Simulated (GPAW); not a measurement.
# Hf (P-1) in GPAW: single point with PBE

Aim: the single point of Hf with PBE.

Everything below comes from runs of GPAW 26.7.0. Logs are shortened: lines on timing, memory, paths and dates and some standing lists are left out, and cuts for length are marked. The log counts tension as positive stress, the text compression.

### 1 The cell of the first run

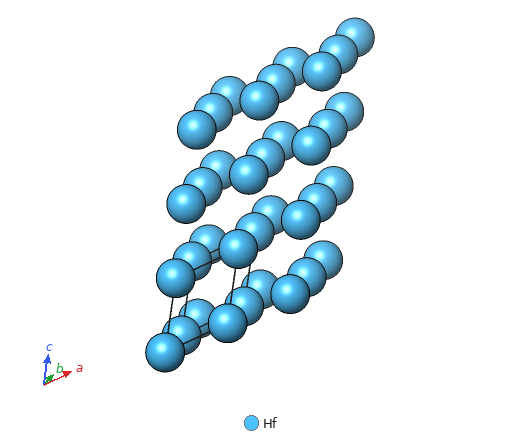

The structure, seen slightly off an axis (hafnium blue).

This isn't the form of Hf at room conditions, which is hcp.

### 2 Single point, PBE (cell sheared at random, sigma 0.06, atoms nudged by 0.01 Å)

run.py

```python
from ase.dft.bandgap import bandgap
from ase.io import read, write
from ase.units import GPa
from gpaw import GPAW, PW

atoms = read('Hf.xyz')

calc = GPAW(mode=PW(450),
            xc='PBE',
            kpts={'size': (9, 9, 8), 'gamma': True},
            occupations={'name': 'fermi-dirac', 'width': 0.05},
            nbands=14,
            maxiter=120,
            txt='gpaw.txt')
atoms.calc = calc
energy = atoms.get_potential_energy()
forces = atoms.get_forces()
stress = atoms.get_stress()
calc.write('gs.gpw')
write('result.traj', atoms)
print(f'Energy: {energy:.6f} eV')
print('Forces (eV/A):')
print(forces.round(4))
print('Stress (GPa):', (stress / GPa).round(3))
print('Fermi level:', round(calc.get_fermi_level(), 4), 'eV')
print(f'Gap: {bandgap(calc)[0]:.4f} eV, direct: {bandgap(calc, direct=True)[0]:.4f} eV')
```

Hf.xyz

```xyz
1
Lattice="0.1192699600 2.3430520200 1.9928205800 2.3210866400 0.1247983600 1.9872921700 2.4497549800 2.4661919600 -0.0038699800" Properties=species:S:1:pos:R:3 pbc="T T T"
Hf     0.0000000000      0.0000000000      0.0000000000
```

Potentials or basis: GPAW PAW data sets (gpaw-data 1.2.1), pw.

Command:

```
$ OMP_NUM_THREADS=1 python run.py
```

gpaw.txt:

```text
__  _  _
 | _ |_)|_||  |
 |__||  | ||/\| - 26.7.0

Input parameters:
  mode=PW(ecut=450.00000000000006),
  kpts=MonkhorstPack(size=(9, 9, 8), gamma=True),
  maxiter=120,
  nbands=14,
  occupations=Occupations(name='fermi-dirac', width=0.05),
  xc=XC(name='PBE')

Diagonalizing LCAO Hamiltonian
Converting LCAO to pw mode

       Hf

Atoms  # Å, Bohr magnetons
|   | symbol |        x |        y |        z |    initial magnetic moments |
|---|--------|----------|----------|----------|-----------------------------|
| 0 |     Hf | 0.000000 | 0.000000 | 0.000000 | ( 0.0000,  0.0000,  0.0000) |

Unit cell  # Å
| periodic |        x |        y |         z |  lengths |    angles |
|----------|----------|----------|-----------|----------|-----------|
|      yes | 0.119270 | 2.343052 |  1.992821 | 3.078222 | 55.728736 |
|      yes | 2.321087 | 0.124798 |  1.987292 | 3.058161 | 55.485804 |
|      yes | 2.449755 | 2.466192 | -0.003870 | 3.476121 | 61.238348 |

Number of symmetries: 2
Symmetry operations  # r_c * U_cc + t_c -> r_c
|   | kind |            matrix            |
|---|------|------------------------------|
| 0 |  E   |  1, 0, 0,  0, 1, 0,  0, 0, 1 |
| 1 |  i   | -1, 0, 0,  0,-1, 0,  0, 0,-1 |

BZ-sampling:
  Number of BZ points: 648
  Number of IBZ points: 325

  Monkhorst-Pack size: [9, 9, 8]
  Monkhorst-Pack shift: [0.0, 0.0, 0.0625]

K-points  # in reciprocal-cell coordinates
|     |                                coordinates |     weight |
|-----|--------------------------------------------|------------|
|   0 | (  0.00000000,   0.00000000,   0.00000000) | 0.00154321 |
|   1 | (  0.00000000,   0.00000000,   0.12500000) | 0.00308642 |
|   2 | (  0.00000000,   0.00000000,   0.25000000) | 0.00308642 |
|   3 | (  0.00000000,   0.00000000,   0.37500000) | 0.00308642 |
|   4 | (  0.00000000,   0.00000000,   0.50000000) | 0.00154321 |
|   5 | (  0.00000000,   0.11111111,  -0.37500000) | 0.00308642 |
|   6 | (  0.00000000,   0.11111111,  -0.25000000) | 0.00308642 |
|   7 | (  0.00000000,   0.11111111,  -0.12500000) | 0.00308642 |
|   8 | (  0.00000000,   0.11111111,   0.00000000) | 0.00308642 |
|   9 | (  0.00000000,   0.11111111,   0.12500000) | 0.00308642 |
| ... |                                            |            |
| 324 | (  0.44444444,   0.44444444,   0.50000000) | 0.00308642 |

Plane wave coefficients: 481
Cutoff: 450.00000000000006 eV

Spin-components: 1 (collinear spins)
Bands:           14
Projectors:      6
Spin-degeneracy: 2
Datatype:        complex128

Parallelization:
  kpt:    1
  domain: 1
  band:   1

Density:
  Valence electrons: 12.0
  Components: 1
  Grid points: [16 15 18]
  Charge: 0.0  # |e|

Potential:
  Grid points: [16 15 18]

species:
  Hf:
    name:    Hafnium
    Z:       72.0
    valence: 12
    core:    60
    charge:  0.0  # [|e|]
    compensation charges:
      type: gauss
      rc: 0.41  # [Å]
      lmax: 2
    cutoffs:
      filter: 2.36  # [Å]
      core: 4.02  # [Å]
    projectors
    | kind |    occ | energy [eV] | rcut [Å] |
    |------|--------|-------------|----------|
    |   5s |  2.000 |     -66.831 |    1.397 |
    |   6s |  2.000 |      -5.097 |    1.397 |
    |   5p |  6.000 |     -35.599 |    1.307 |
    |   6p |  0.000 |      -1.401 |    1.307 |
    |   5d |  2.000 |      -2.699 |    1.334 |
    |    d |        |      24.513 |    1.334 |

    Using partial waves for Hf as LCAO basis

Reference energy: -409886.115275  # eV

eigensolver:
  PPCG
  Converge bands: occupied
  niter=2

density mixing:
  MSR1-Mixer
  Pratt-step length: 0.05
  Maximum mixing coefficient: 0.75
  Old densities: 10
  SVD Regularization: 0.005
  Good broyden scale: 1.0
  Trust region scale: 1.0
  Backstep threshold: 4.0
  History deletion threshold: 6.0
  Fourier metric: weight=20.0, sigma=0.015

occupation numbers:
  Fermi-Dirac:
    width: 0.0500  # eV

poisson solver:
  ecut: 3600.0000000000005  # eV

xc functional:
  name: PBE with 2 nearest neighbor stencil

convergence criteria:
- Maximum [total energy] change in last 3 cyles: 0.0005 eV / valence electron
- Maximum integral of absolute [dens]ity change: 0.0001 electrons / valence electron
- Maximum integral of absolute [eigenst]ate change: 4e-08 eV^2 / valence electron
maximum number of iterations: 120

SCF iterations
|iter     | |      energy | eigst |  dens |
|---------|-|-------------|-------|-------|
|iter:   1| |   -7.442608 | -0.23 |       |
|iter:   2| |   -7.428142 | -3.08 | -1.33 |
|iter:   3| |   -7.360588 | -2.06 | -1.36 |
|iter:   4| |   -7.365519 | -3.32 | -1.97 |
|iter:   5| |   -7.366734 | -4.50 | -2.38 |
|iter:   6| |   -7.366737c| -6.46 | -3.68 |
|iter:   7| |   -7.366738c| -7.77c| -4.21c|

Converged in 7 steps
Energy contributions relative to reference atoms: (reference = -409886.115275)

Energy contributions:
  Kinetic:           9.100042
  Coulomb:          -8.124235
  Zero:             -0.494499
  External:          0.000000
  Xc:               -7.841377
  Entropy:          -0.013337
  Spinorbit:         0.000000
  ----------------------------
  Free energy:      -7.373406
  Extrapolated:     -7.366738

dipole moment: (-17.752697, -17.912180, -14.435056)  # |e|*Ang

Fermi level: 10.121
Eigenvalues  # (at kpt = [0.000, 0.000, 0.000])
| band index |      eig [eV] | occ [0-2] |
|------------|---------------|-----------|
|          0 |       -51.292 |     2.000 |
|          1 |       -19.758 |     2.000 |
|          2 |       -19.733 |     2.000 |
|          3 |       -19.678 |     2.000 |
|          4 |         2.915 |     2.000 |
|          5 |        10.562 |     0.000 |
|          6 |        12.066 |     0.000 |
|          7 |        12.547 |     0.000 |
|          8 |        13.253 |     0.000 |
|          9 |        15.483 |     0.000 |
|         10 |        22.175 |     0.000 |
|         11 |        23.960 |     0.000 |
|         12 |        26.110 |     0.000 |
|         13 |        29.806 |     0.000 |

No gap
No difference between direct/indirect transitions

Forces  # eV/Ang
|       x |       y |       z |
|---------|---------|---------|
| 0.00000 | 0.00000 | 0.00000 |  # Hf   0

Stress tensor  # eV/Ang^3
|         x |         y |         z |
|-----------|-----------|-----------|
| -0.022839 |  0.010336 | -0.000697 |
|  0.010336 | -0.020277 |  0.002154 |
| -0.000697 |  0.002154 | -0.035787 |

# Writing to gs.gpw (mode='')
```

It took 26 s on 1 thread of Arm Neoverse V2, shared host; peak memory 0.18 GiB.

What came out:

```yaml
Free_energy: -7.3734 eV
Pressure: 4.2 GPa
Band_gap_on_the_k_mesh: none (metal or under the smearing width)
```

Stress tensor (GPa, compression positive):
```
 3.66 -1.66  0.11
-1.66  3.25 -0.35
 0.11 -0.35  5.73
```

Levels at points of the mesh, in eV from the Fermi level:
```
           k point  band 3  band 4  band 5  band 6  band 7  band 8  band 9  band 10
(0.00, 0.00, 0.00)  -29.85  -29.80   -7.21    0.44    1.94    2.43    3.13     5.36
(0.00, 0.00, 0.50)  -29.98  -29.84   -3.73    0.42    1.06    2.04    4.95     7.34
```

Caveat: the cutoff is short for stress and forces, so pressures can be off by a GPa or more. Spin-orbit coupling is left out, which matters for the levels of Hf.
